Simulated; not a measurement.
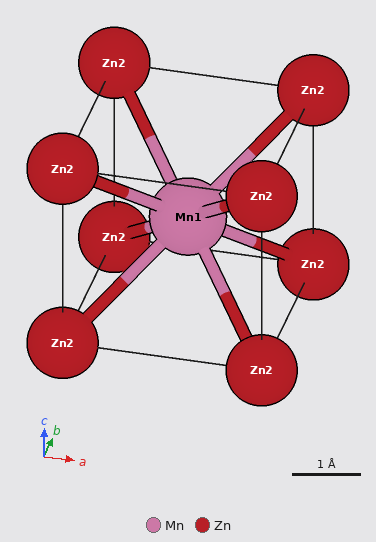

The starting structure (ball-and-stick view of the cell of the calculation, seen at an oblique angle; atoms are numbered from 1 in the order of the input). An atom can appear more than once, as a periodic image.

Geometry relaxation of MnZn (part 1 of 2)

- system: MnZn (Pm-3m, 2 atoms in the cell)
- method: DFT r2SCAN, scalar-relativistic, plane waves, PAW, spin-polarised

The structure was made by swapping elements on the sites of another compound; it need not be a known phase. It belongs to a series of runs on one base structure; here: Zr -> Mn on all its sites, cell and atoms relaxed. Figures and captions count atoms from 1; the log counts them from 0 in places.

### The input
```yaml
crystal:
  lattice:
    - [3.0445710688, 0.0, 0.0]
    - [0.0, 3.0445710688, 0.0]
    - [0.0, 0.0, 3.0445710688]
  atoms:
    - { symbol: Mn, position: [0.5, 0.5, 0.5], spin: 4.02 }
    - { symbol: Zn, position: [0.0, 0.0, 0.0], spin: -0.12 }
basis:
  ecutwfc: 500
kpoints:
  mp_grid: { grid: [14, 14, 14] }
hamiltonian:
  xc: r2scan
scf:
  occupations: { method: gaussian, width: 0.1 }
output:
  forces: true
  stress: true
  eigenvalues: true
  populations: true
magnetization:
  spin_polarized: true
relax:
  adjacent_minimum: "off"
  f_tol: 0.01
  max_steps: 60
  cell: { stress_tol: 0.1 }
```

Run as:
```bash
dft run input.yaml --threads 1 --pin off --max-ram 2560MiB --backend cpu --events-out ev --progress --plain --runs-dir out
```

### Output
```
Engine: dft, aarch64-unknown-linux-gnu
Pseudopotentials: kind: paw
Pseudopotential: Mn, paw, valence charge 15, recommended cutoff 500 eV (meta_gga), Mn.paw
Pseudopotential: Zn, paw, valence charge 12, recommended cutoff 500 eV (meta_gga), Zn.paw
Functional definition: r2SCAN
  parameter k0 = 0.174
  parameter k1 = 0.065
  parameter a1 = 4.9479
  exchange = r2scan_x(k0 = k0, k1 = k1, a1 = a1)
  correlation = r2scan_c
Crystal: 2 atoms, lattice volume = 28.221 Å³
Basis set: ecut = 500 eV, 739 PW (Γ), exchange–correlation on 96×96×96 points (64 copies of the dense FFT grid, shifted against one another)
Bands: 20, of which v1, the nominal top of the filled ones, is band 14 counted from 1 (13 counted from 0)
Symmetry: 48 space group operations
Space group: Pm-3m (ITA 221), of the structure as read, at distance tolerance 3.0e-5 Å
Magnetic group: BNS 221.92 (UNI 1594), of the structure as read, at distance tolerance 3.0e-5 Å
k-points: 120 of 2744
Non-local potential: Mn, projectors of the file, l = 0: 3, l = 1: 2, l = 2: 3, l = 3: 1
Non-local potential: Zn, projectors of the file, l = 0: 2, l = 1: 2, l = 2: 3, l = 3: 1
PAW form: soft (Blöchl's): semilocal exchange-correlation on the pseudo side does not see the compensation charge
PAW frozen core: Mn, regenerated for the run's functional (the file was generated under x = pbe(κ = 0.804, μ = 0.2195149727645171), c = pbe(β = 0.06672455060314922))
PAW frozen core: Zn, regenerated for the run's functional (the file was generated under x = pbe(κ = 0.804, μ = 0.2195149727645171), c = pbe(β = 0.06672455060314922))
PAW one-centre angular grid: Mn, 590 points (default); XC on 160 Gauss nodes
PAW one-centre angular grid: Zn, 590 points (default); XC on 261 of its mesh's 2673 points in the sphere
Initial density: superposition of atomic densities (chi_scale 0.1, normalization cell)
Starting moments: Σ|m| = 4.14 μB on 2 of 2 sites
Initial wavefunctions: pseudopotential atomic-orbital guess
Functional: x = r2scan, c = r2scan; τ floored in thin density (d = 2e-4 eV/Å³)
iter 1 solved again at ethr=2.51e-3 eV; its pass at ethr=3.10e-3 eV (dr2=6.77e-1 eV) is discarded
SCF iter   1: F=—  HF=-7229.488581 eV  |F-HF|=—  |Δ(HF+E_count)|=         —  Δρ=4.09e-2 (↑2.13e-2 ↓4.09e-2)  dr2=6.92e-1  dr2_τ=4.19e-3  dr2_m=1.06e-1  M=3.875 μB ∫|m|=4.112 μB  β_m=1.00  ethr=2.51e-3  ⟨swp⟩=2.5  Hψ=28423  notcnv=0
Mixer restart at iter 1: flushing history
preconditioner: auto → none  [metal: Δε(μ)=0.018 eV  Ē_g=11.310 eV  σ=0.100 eV  W_gap=0.10  n_scr=6 (ndim 8)  ℏωp=30.5 eV  f_vac=0.000  D(μ)=1.08/eV (n_scr^D=6)  sad-step TF]
SCF iter   2: F=—  HF=-7229.589250 eV  |F-HF|=—  |Δ(HF+E_count)|=   1.01e-1  Δρ=1.38e-2 (↑1.31e-2 ↓1.38e-2)  dr2=2.29e-1  dr2_τ=9.37e-4  dr2_m=1.92e-3  M=3.817 μB ∫|m|=4.179 μB  β_m=1.00  ethr=2.51e-3  ⟨swp⟩=2.8  Hψ=8738  notcnv=0  defer=37  κ⁻¹=1.0e0(r=1)
SCF iter   3: F=—  HF=-7229.774956 eV  |F-HF|=—  |Δ(HF+E_count)|=         —  Δρ=6.86e-3 (↑6.86e-3 ↓6.39e-3)  dr2=4.47e-2  dr2_τ=1.72e-4  dr2_m=1.40e-4  M=3.805 μB ∫|m|=4.231 μB  β_m=1.00  ethr=8.48e-4  ⟨swp⟩=2.1  Hψ=7900  notcnv=0  defer=338
Mixer restart at iter 3: flushing history
SCF iter   4: F=—  HF=-7229.812372 eV  |F-HF|=—  |Δ(HF+E_count)|=   3.74e-2  Δρ=4.66e-3 (↑4.49e-3 ↓4.66e-3)  dr2=1.62e-2  dr2_τ=9.78e-5  dr2_m=3.21e-5  M=3.803 μB ∫|m|=4.227 μB  β_m=1.00  ethr=1.65e-4  ⟨swp⟩=2.6  Hψ=7252  notcnv=0  defer=373  κ⁻¹=1.0e0(r=1)
SCF iter   5: F=—  HF=-7229.854835 eV  |F-HF|=—  |Δ(HF+E_count)|=   4.25e-2  Δρ=2.10e-3 (↑2.10e-3 ↓1.89e-3)  dr2=2.07e-3  dr2_τ=1.44e-5  dr2_m=9.71e-6  M=3.795 μB ∫|m|=4.221 μB  β_m=1.00  ethr=6.00e-5  ⟨swp⟩=2.0  Hψ=9308  notcnv=0  defer=374  κ⁻¹=5.0e-2(r=2)
SCF iter   6: F=—  HF=-7229.863044 eV  |F-HF|=—  |Δ(HF+E_count)|=   8.21e-3  Δρ=1.39e-3 (↑1.26e-3 ↓1.39e-3)  dr2=7.65e-4  dr2_τ=6.55e-6  dr2_m=2.31e-5  M=3.788 μB ∫|m|=4.216 μB  β_m=1.00  ethr=7.65e-6  ⟨swp⟩=2.1  Hψ=8494  notcnv=0  defer=372  κ⁻¹=6.7e-3(r=3)
SCF iter   7: F=—  HF=-7229.865804 eV  |F-HF|=—  |Δ(HF+E_count)|=   2.76e-3  Δρ=2.62e-4 (↑2.21e-4 ↓2.62e-4)  dr2=2.98e-5  dr2_τ=3.38e-7  dr2_m=1.73e-6  M=3.777 μB ∫|m|=4.209 μB  β_m=1.00  ethr=2.83e-6  ⟨swp⟩=2.0  Hψ=8058  notcnv=0  defer=372  κ⁻¹=7.5e-4(r=4)
SCF iter   8: F=—  HF=-7229.865854 eV  |F-HF|=—  |Δ(HF+E_count)|=   5.02e-5  Δρ=9.99e-5 (↑9.69e-5 ↓9.99e-5)  dr2=1.03e-5  dr2_τ=1.89e-7  dr2_m=2.32e-8  M=3.777 μB ∫|m|=4.208 μB  β_m=1.00  ethr=1.10e-7  ⟨swp⟩=2.1  Hψ=7320  notcnv=0  defer=372  κ⁻¹=3.4e-4(r=5)
SCF iter   9: F=—  HF=-7229.865880 eV  |F-HF|=—  |Δ(HF+E_count)|=   2.57e-5  Δρ=5.76e-5 (↑5.18e-5 ↓5.76e-5)  dr2=2.27e-6  dr2_τ=2.00e-8  dr2_m=2.40e-7  M=3.777 μB ∫|m|=4.208 μB  β_m=1.00  ethr=3.81e-8  ⟨swp⟩=2.0  Hψ=7819  notcnv=0  defer=372  κ⁻¹=3.8e-5(r=6)
SCF iter  10: F=—  HF=-7229.865890 eV  |F-HF|=—  |Δ(HF+E_count)|=   9.91e-6  Δρ=3.48e-5 (↑3.48e-5 ↓3.42e-5)  dr2=6.33e-7  dr2_τ=3.57e-9  dr2_m=1.60e-8  M=3.775 μB ∫|m|=4.207 μB  β_m=1.00  ethr=8.40e-9  ⟨swp⟩=2.0  Hψ=8036  notcnv=0  defer=372  κ⁻¹=4.1e-6(r=7)
SCF iter  11: F=—  HF=-7229.865890 eV  |F-HF|=—  |Δ(HF+E_count)|=   2.47e-7  Δρ=7.74e-6 (↑5.91e-6 ↓7.74e-6)  dr2=1.05e-8  dr2_τ=3.20e-10  dr2_m=4.78e-9  M=3.776 μB ∫|m|=4.207 μB  β_m=1.00  ethr=2.34e-9  ⟨swp⟩=2.4  Hψ=6795  notcnv=0  defer=372  κ⁻¹=2.4e-7(r=8)
SCF iter  12: F=—  HF=-7229.865891 eV  |F-HF|=—  |Δ(HF+E_count)|=   3.67e-7  Δρ=5.83e-6 (↑3.15e-6 ↓5.83e-6)  dr2=9.30e-9  dr2_τ=6.99e-11  dr2_m=1.29e-9  M=3.775 μB ∫|m|=4.207 μB  β_m=1.00  ethr=3.88e-11  ⟨swp⟩=2.2  Hψ=8085  notcnv=0  defer=372  κ⁻¹=8.2e-8(r=8)
SCF iter  13: F=—  HF=-7229.865891 eV  |F-HF|=—  |Δ(HF+E_count)|=   1.96e-7  Δρ=1.51e-6 (↑1.49e-6 ↓1.51e-6)  dr2=8.70e-10  dr2_τ=6.33e-12  dr2_m=4.17e-11  M=3.775 μB ∫|m|=4.207 μB  β_m=1.00  ethr=3.44e-11  ⟨swp⟩=2.0  Hψ=8045  notcnv=0  defer=372  κ⁻¹=2.8e-7(r=8)
SCF iter  14: F=-7229.865891 eV  HF=-7229.865891 eV  |F-HF|=5.07e-10  |Δ(HF+E_count)|=   2.87e-9  Δρ=6.07e-7 (↑5.73e-7 ↓6.07e-7)  dr2=1.04e-10  dr2_τ=1.28e-12  dr2_m=3.96e-12  M=3.775 μB ∫|m|=4.207 μB  ethr=3.22e-12  ⟨swp⟩=5.5  Hψ=18424  notcnv=0
SCF 1 converged in 14 iterations: F = -7229.865891 eV  dr2 = 1.04e-10
  greatest PAW one-centre occupation: 1.004 electrons in one spin orbital (limit 2), on the Mn atom at site 0 (counted from 0), in its partial waves of l = 1
relax step   1: F+E_penalty+E_count = -7229.86589088 eV  Δ(F+E_penalty+E_count) = +0.000e0 eV  max|allowed force component| = 5.075e-29 eV/Å  Δτ_max = 0.0000 Å  P = +1.731 GPa  Ω = 28.221 Å³  (14 SCF iters, dr2 threshold 1.00e-7 eV, accepted)
Crystal: 2 atoms, lattice volume = 28.586 Å³
Initial density: handed on by an earlier stage of this run
Starting moments: Σ|m| = 4.14 μB on 2 of 2 sites; this step starts from the density that it was given
Initial wavefunctions: those handed on with the density
iter 1 solved again at ethr=3.08e-6 eV; its pass at ethr=3.10e-3 eV (dr2=8.32e-4 eV) is discarded
SCF iter   1: F=—  HF=-7229.865129 eV  |F-HF|=—  |Δ(HF+E_count)|=         —  Δρ=2.35e-3 (↑2.35e-3 ↓1.31e-3)  dr2=8.24e-4  dr2_τ=4.84e-4  dr2_m=6.60e-4  M=3.794 μB ∫|m|=4.232 μB  β_m=1.00  ethr=3.08e-6  ⟨swp⟩=2.0  Hψ=26963  notcnv=0
preconditioner: auto → none  [metal: Δε(μ)=0.023 eV  Ē_g=11.947 eV  σ=0.100 eV  W_gap=0.13  n_scr=6 (ndim 8)  ℏωp=30.3 eV  f_vac=0.000  D(μ)=1.03/eV (n_scr^D=6)]
SCF iter   2: F=—  HF=-7229.867764 eV  |F-HF|=—  |Δ(HF+E_count)|=   2.64e-3  Δρ=3.16e-4 (↑3.16e-4 ↓3.00e-4)  dr2=1.90e-5  dr2_τ=1.68e-6  dr2_m=2.09e-5  M=3.798 μB ∫|m|=4.231 μB  β_m=1.00  ethr=3.05e-6  ⟨swp⟩=2.1  Hψ=7787  notcnv=0  κ⁻¹=1.0e0(r=1)
SCF iter   3: F=—  HF=-7229.867970 eV  |F-HF|=—  |Δ(HF+E_count)|=   2.05e-4  Δρ=1.65e-4 (↑9.08e-5 ↓1.65e-4)  dr2=1.54e-5  dr2_τ=9.61e-8  dr2_m=1.87e-6  M=3.801 μB ∫|m|=4.232 μB  β_m=1.00  ethr=7.04e-8  ⟨swp⟩=2.0  Hψ=8012  notcnv=0  κ⁻¹=1.1e-2(r=2)
SCF iter   4: F=—  HF=-7229.868064 eV  |F-HF|=—  |Δ(HF+E_count)|=   9.48e-5  Δρ=1.60e-4 (↑7.61e-5 ↓1.60e-4)  dr2=1.08e-5  dr2_τ=8.39e-8  dr2_m=2.32e-6  M=3.802 μB ∫|m|=4.234 μB  β_m=1.00  ethr=5.71e-8  ⟨swp⟩=2.7  Hψ=7324  notcnv=0  κ⁻¹=3.6e-4(r=3)
SCF iter   5: F=—  HF=-7229.868246 eV  |F-HF|=—  |Δ(HF+E_count)|=   1.82e-4  Δρ=8.75e-5 (↑4.75e-5 ↓8.75e-5)  dr2=5.27e-6  dr2_τ=6.73e-9  dr2_m=3.27e-7  M=3.806 μB ∫|m|=4.237 μB  β_m=1.00  ethr=4.01e-8  ⟨swp⟩=2.0  Hψ=8046  notcnv=0  κ⁻¹=2.3e-5(r=4)
SCF iter   6: F=—  HF=-7229.868347 eV  |F-HF|=—  |Δ(HF+E_count)|=   1.00e-4  Δρ=4.52e-5 (↑2.85e-5 ↓4.52e-5)  dr2=1.20e-6  dr2_τ=7.02e-9  dr2_m=1.44e-7  M=3.809 μB ∫|m|=4.239 μB  β_m=1.00  ethr=1.95e-8  ⟨swp⟩=2.0  Hψ=8043  notcnv=0  κ⁻¹=1.1e-5(r=5)
SCF iter   7: F=—  HF=-7229.868370 eV  |F-HF|=—  |Δ(HF+E_count)|=   2.32e-5  Δρ=1.44e-5 (↑1.18e-5 ↓1.44e-5)  dr2=9.15e-8  dr2_τ=9.62e-10  dr2_m=1.97e-8  M=3.812 μB ∫|m|=4.241 μB  β_m=1.00  ethr=4.46e-9  ⟨swp⟩=2.0  Hψ=8072  notcnv=0  κ⁻¹=5.8e-6(r=6)
SCF iter   8: F=-7229.868371 eV  HF=-7229.868371 eV  |F-HF|=1.61e-8  |Δ(HF+E_count)|=   8.93e-7  Δρ=8.50e-6 (↑8.50e-6 ↓7.45e-6)  dr2=4.25e-8  dr2_τ=3.95e-10  dr2_m=2.47e-10  M=3.812 μB ∫|m|=4.242 μB  ethr=3.39e-10  ⟨swp⟩=2.9  Hψ=19181  notcnv=0
SCF 2 converged in 8 iterations: F = -7229.868371 eV  dr2 = 4.25e-8
relax step   2: F+E_penalty+E_count = -7229.86837091 eV  Δ(F+E_penalty+E_count) = -2.480e-3 eV  max|allowed force component| = 1.897e-29 eV/Å  Δτ_max = 0.0000 Å  P = +0.617 GPa  Ω = 28.586 Å³  energy of the carried Pulay correction = -1.883e-4 eV  (8 SCF iters, dr2 threshold 2.00e-7 eV, accepted)
Crystal: 2 atoms, lattice volume = 28.793 Å³
iter 1 solved again at ethr=9.63e-7 eV; its pass at ethr=3.10e-3 eV (dr2=2.60e-4 eV) is discarded
SCF iter   1: F=—  HF=-7229.867655 eV  |F-HF|=—  |Δ(HF+E_count)|=         —  Δρ=1.26e-3 (↑1.26e-3 ↓7.03e-4)  dr2=2.50e-4  dr2_τ=1.51e-4  dr2_m=1.86e-4  M=3.822 μB ∫|m|=4.255 μB  β_m=1.00  ethr=9.63e-7  ⟨swp⟩=2.0  Hψ=25598  notcnv=0
preconditioner: auto → none  [metal: Δε(μ)=0.022 eV  Ē_g=11.902 eV  σ=0.100 eV  W_gap=0.12  n_scr=6 (ndim 8)  ℏωp=30.2 eV  f_vac=0.000  D(μ)=0.97/eV (n_scr^D=6)]
SCF iter   2: F=—  HF=-7229.868493 eV  |F-HF|=—  |Δ(HF+E_count)|=   8.37e-4  Δρ=1.86e-4 (↑1.86e-4 ↓1.69e-4)  dr2=5.68e-6  dr2_τ=5.38e-7  dr2_m=7.14e-6  M=3.824 μB ∫|m|=4.254 μB  β_m=1.00  ethr=9.26e-7  ⟨swp⟩=2.1  Hψ=7804  notcnv=0  κ⁻¹=1.0e0(r=1)
SCF iter   3: F=—  HF=-7229.868552 eV  |F-HF|=—  |Δ(HF+E_count)|=   5.89e-5  Δρ=8.39e-5 (↑4.77e-5 ↓8.39e-5)  dr2=4.56e-6  dr2_τ=2.57e-8  dr2_m=4.02e-7  M=3.825 μB ∫|m|=4.255 μB  β_m=1.00  ethr=2.10e-8  ⟨swp⟩=2.0  Hψ=8011  notcnv=0  κ⁻¹=1.2e-2(r=2)
SCF iter   4: F=—  HF=-7229.868579 eV  |F-HF|=—  |Δ(HF+E_count)|=   2.71e-5  Δρ=8.04e-5 (↑3.76e-5 ↓8.04e-5)  dr2=2.97e-6  dr2_τ=2.26e-8  dr2_m=5.66e-7  M=3.826 μB ∫|m|=4.256 μB  β_m=1.00  ethr=1.69e-8  ⟨swp⟩=2.7  Hψ=7484  notcnv=0  κ⁻¹=4.2e-4(r=3)
SCF iter   5: F=—  HF=-7229.868627 eV  |F-HF|=—  |Δ(HF+E_count)|=   4.86e-5  Δρ=4.22e-5 (↑2.38e-5 ↓4.22e-5)  dr2=1.45e-6  dr2_τ=1.69e-9  dr2_m=5.83e-8  M=3.828 μB ∫|m|=4.257 μB  β_m=1.00  ethr=1.10e-8  ⟨swp⟩=2.0  Hψ=8044  notcnv=0  κ⁻¹=2.3e-5(r=4)
SCF iter   6: F=—  HF=-7229.868650 eV  |F-HF|=—  |Δ(HF+E_count)|=   2.29e-5  Δρ=2.74e-5 (↑1.77e-5 ↓2.74e-5)  dr2=5.57e-7  dr2_τ=1.93e-9  dr2_m=3.28e-8  M=3.829 μB ∫|m|=4.258 μB  β_m=1.00  ethr=5.37e-9  ⟨swp⟩=2.0  Hψ=8022  notcnv=0  κ⁻¹=1.8e-5(r=5)
SCF iter   7: F=—  HF=-7229.868659 eV  |F-HF|=—  |Δ(HF+E_count)|=   8.94e-6  Δρ=9.69e-6 (↑6.23e-6 ↓9.69e-6)  dr2=4.66e-8  dr2_τ=2.78e-10  dr2_m=8.37e-9  M=3.830 μB ∫|m|=4.259 μB  β_m=1.00  ethr=2.06e-9  ⟨swp⟩=2.0  Hψ=8035  notcnv=0  κ⁻¹=1.2e-5(r=6)
SCF iter   8: F=-7229.868660 eV  HF=-7229.868660 eV  |F-HF|=7.80e-9  |Δ(HF+E_count)|=   8.09e-7  Δρ=4.35e-6 (↑3.89e-6 ↓4.35e-6)  dr2=1.06e-8  dr2_τ=7.73e-11  dr2_m=5.32e-10  M=3.831 μB ∫|m|=4.260 μB  ethr=1.73e-10  ⟨swp⟩=2.5  Hψ=18309  notcnv=0
SCF 3 converged in 8 iterations: F = -7229.868660 eV  dr2 = 1.06e-8
relax step   3: F+E_penalty+E_count = -7229.86866004 eV  Δ(F+E_penalty+E_count) = -2.891e-4 eV  max|allowed force component| = 2.939e-29 eV/Å  Δτ_max = 0.0000 Å  P = -0.005 GPa  Ω = 28.793 Å³  energy of the carried Pulay correction = -2.938e-4 eV  (8 SCF iters, dr2 threshold 2.00e-7 eV, accepted)
Initial wavefunctions: pseudopotential atomic-orbital guess (no wavefunctions were taken with the density)
iter 1 solved again at ethr=3.38e-8 eV; its pass at ethr=3.10e-3 eV (dr2=9.13e-6 eV) is discarded
```

The r2SCAN cell relaxation behind this (2 atoms in its input) needed 75 s of wall time on one thread of Arm Neoverse V2, with a peak memory of 0.51 GiB. The host was shared, so the time is rough. The program was a development build.
